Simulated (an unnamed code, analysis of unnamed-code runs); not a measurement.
# Migration in Li3As (P6_3/mmc): H_i hop between interstitial places, charge 0, part 2 of 4

How high is the barrier when H changes place in Li3As (P6_3/mmc)? The case: H_i hop between interstitial places, charge 0, in a cell of 32 host atoms with 1 H put in.

unnamed code; plane-wave PAW DFT, PBEsol; nudged elastic band between two relaxed defect structures.

So far: Starting point; Relaxation of the start point, charge 0.

## 3. Relaxation of the end point, charge 0

Level of this step: plane-wave PAW DFT, PBEsol; relaxation of all atoms of a defect supercell (unnamed code).

The end point is relaxed in the same cell and settings, so that the two energies compare.

Contents of q0_M1.end/input.yaml:

```yaml
crystal:
  lattice:
    - [-6.49354879, 3.7490522, 7.72919094]
    - [6.49354879, -3.7490522, 7.72919094]
    - [2.1645163, 3.74905214, -7.72919094]
  atoms:
    - { symbol: Li, position: [0.125, 0.125, 0.0] }
    - { symbol: Li, position: [0.125, 0.625, 0.5] }
[... 1 atom line left out ...]
    - { symbol: Li, position: [0.625, 0.625, 0.0] }
    - { symbol: Li, position: [0.375, 0.375, 0.0] }
[... 7 atom lines left out ...]
    - { symbol: Li, position: [0.20898404, 0.3756507, 0.5] }
[... 1 atom line left out ...]
    - { symbol: Li, position: [0.70898404, 0.3756507, 0.0] }
    - { symbol: Li, position: [0.70898404, 0.8756507, 0.5] }
[... 4 atom lines left out ...]
    - { symbol: Li, position: [0.29101596, 0.1243493, 0.5] }
    - { symbol: Li, position: [0.29101596, 0.6243493, 0.0] }
[... 1 atom line left out ...]
    - { symbol: Li, position: [0.79101596, 0.6243493, 0.5] }
    - { symbol: As, position: [0.45833333, 0.29166667, 0.5] }
    - { symbol: As, position: [0.45833333, 0.79166667, 0.0] }
[... 1 atom line left out ...]
    - { symbol: As, position: [0.95833333, 0.79166667, 0.5] }
[... 4 atom lines left out ...]
    - { symbol: H, position: [0.5788, 0.5788, 1.1575] }
basis:
  ecutwfc: 420
  xc_grid: 2
hamiltonian:
  xc: pbesol
kpoints:
  mp_grid: { grid: [1, 1, 1], shift: [0.25, 0.25, 0.25] }
magnetization:
  spin_polarized: true
  initial_magnetization: 1
  spin_locking: { lock_magnetization: hard }
scf:
  occupations: { method: fixed }
  max_iter: 100
output:
  forces: true
relax:
  f_tol: 0.015
  max_steps: 70
  random_displacement: { amplitude: 0.03, seed: 6157 }
```

Launch:

```
$ dft run input.yaml --threads 4 --pin off --max-ram 7536MiB --backend cpu --events-out ev --progress --plain --runs-dir out
```

Numbers of over 12 decimals in the logs are rounded to 6 here.

Output:

```text
[...]
Crystal: 33 atoms, lattice volume = 501.772 Å³
Basis set: ecut = 420 eV, 9799 PW (Γ), exchange–correlation on 144×144×120 points (8 copies of the dense FFT grid, shifted against one another)
Bands: 130, of which v1, the nominal top of the filled ones, is band 97 counted from 1 (96 counted from 0)
Symmetry: 1 space group operations
k-points: 1
[...]
Starting moments: Σ|m| = 1 μB on 33 of 33 sites
[...]
SCF iter   8: F=-43414.401329 eV  HF=-43414.401330 eV  |F-HF|=7.19e-7  |Δ(HF+E_count)|=   1.60e-6  Δρ=3.35e-6 (↑3.35e-6 ↓3.32e-6)  dr2=4.62e-7  dr2_m=4.82e-9  M=1.000 μB ∫|m|=1.078 μB  ethr=1.98e-9  ⟨swp⟩=3.0  Hψ=606  notcnv=0
SCF 1 converged in 8 iterations: F = -43414.401329 eV  dr2 = 4.62e-7
[...]
- { symbol: Li, position: [0.625942, 0.620281, -0.002674] }
    - { symbol: Li, position: [0.403201, 0.408011, 0.006948] }
    - { symbol: Li, position: [0.359269, 0.869894, 0.495976] }
    - { symbol: Li, position: [0.863208, 0.372234, 0.501550] }
    - { symbol: Li, position: [0.869946, 0.881064, 0.000883] }
[...]
- { symbol: Li, position: [0.286765, 0.116794, 0.488192] }
    - { symbol: Li, position: [0.280840, 0.631074, -0.003614] }
    - { symbol: Li, position: [0.785937, 0.127213, -0.005072] }
    - { symbol: Li, position: [0.793254, 0.623014, 0.504077] }
    - { symbol: As, position: [0.457041, 0.289711, 0.496978] }
    - { symbol: As, position: [0.457815, 0.793487, 0.001187] }
    - { symbol: As, position: [0.958269, 0.293050, 0.001037] }
    - { symbol: As, position: [0.966620, 0.798454, 0.508678] }
    - { symbol: As, position: [0.041982, 0.211407, 0.503356] }
    - { symbol: As, position: [0.039697, 0.710725, -0.000731] }
    - { symbol: As, position: [0.537210, 0.203124, -0.001136] }
    - { symbol: As, position: [0.537739, 0.709232, 0.502272] }
    - { symbol: H, position: [0.635472, 0.575896, 1.175590] }
[key lines of the parts left out:]
SCF converged after 7 iterations
Magnetization: 1.0000 μB (97.0000 up, 96.0000 down)
Free energy (F): -43414.665320 eV
Fermi energy:    4.209056 (↑ 4.209056, ↓ 3.815249) eV
```

Wall time 68 s (4 threads of Arm Neoverse V1, shared host); peak memory 1 GiB; 4.4 min of CPU time.

Step by step:

```tsv
step	energy less that of the first step (eV)	largest force component (eV/Å)
1	0.0000	0.3785
2	-0.1169	0.2595
3	-0.1870	0.2031
4	-0.2350	0.0695
5	-0.2243	0.2531
6	-0.2487	0.0355
7	-0.2578	0.0166
8	-0.2620	0.0324
9	-0.2636	0.0176
10	-0.2571	0.1062
11	-0.2640	0.0130
```

Relaxation steps 5, 10 were tried and not accepted.

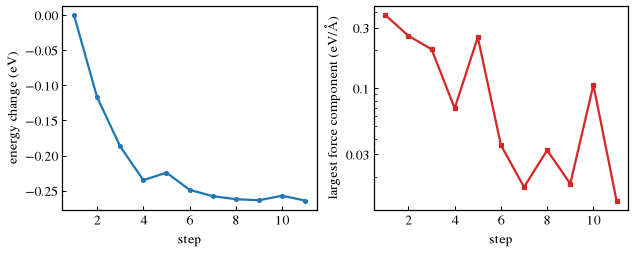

Energy and largest force along the relaxation.

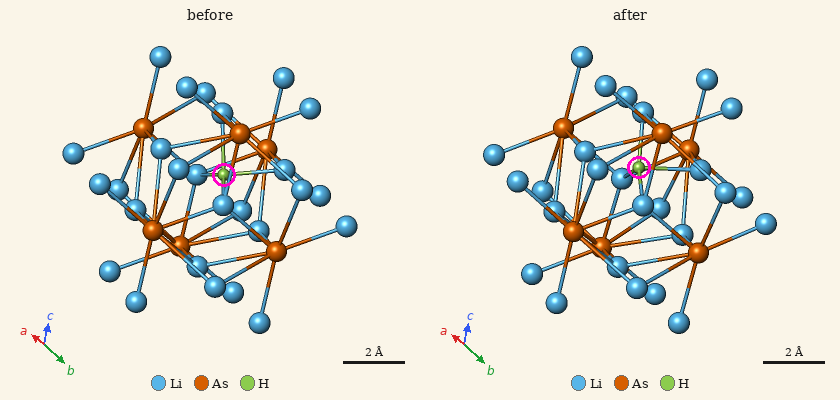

Before and after: the atoms that start within 5 Å of the centre. H33, which moves most, is ringed if it is among them.

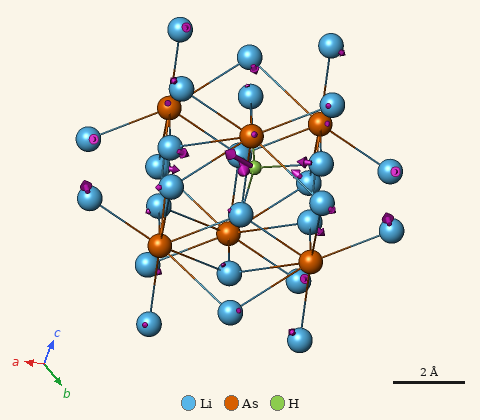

Displacements in the relaxation from the typed sites near the centre, exaggerated, the mean shift taken out; the longest in the cell stands for 0.53 Å.

The atoms that moved most (Å, from the sites as typed, ahead of the random displacement, the mean shift of all atoms taken out):

```tsv
atom	dx	dy	dz	length
H33	-0.347	0.288	0.277	0.529
Li5	0.047	0.005	0.421	0.423
Li3	-0.047	0.046	-0.217	0.227
Li16	-0.170	-0.036	-0.070	0.188
Li15	0.143	-0.075	-0.057	0.171
Li9	-0.130	0.089	0.012	0.158
Li6	0.061	-0.058	-0.129	0.154
Li17	-0.036	0.141	-0.007	0.146
```

Neighbours of H33 at the end:

```tsv
atom	distance (Å)
Li4	1.863
Li24	1.903
Li5	1.992
Li16	2.051
Li15	2.062
As28	2.377
As31	3.162
As32	3.172
Li21	3.226
```

Numbers from this step:

```
free energy                                                                                       : -43414.6653 eV
total moment                                                                                      : 1 μB
integral of the absolute spin density                                                             : 1.069 μB
spin contamination                                                                                : 0.002111
largest move from the ideal geometry of this structure, a common shift of the far atoms taken out : 0.5471 Å
```

The relaxation gained 0.264 eV and ended with a largest force component of 0.013 eV/Å. The end lies within 1 meV of the start.

(Continued in part 3 of 4.)

[Logs are printed without paths, hosts, clocks, repeated set-up lines and the standing remarks that a program may print on its own settings, such as how far it seeks lower states.]

[Hosts, paths, dates, database ids (printed as entryN), source tags and the programs' standing remarks are cut or masked in the printed files.]
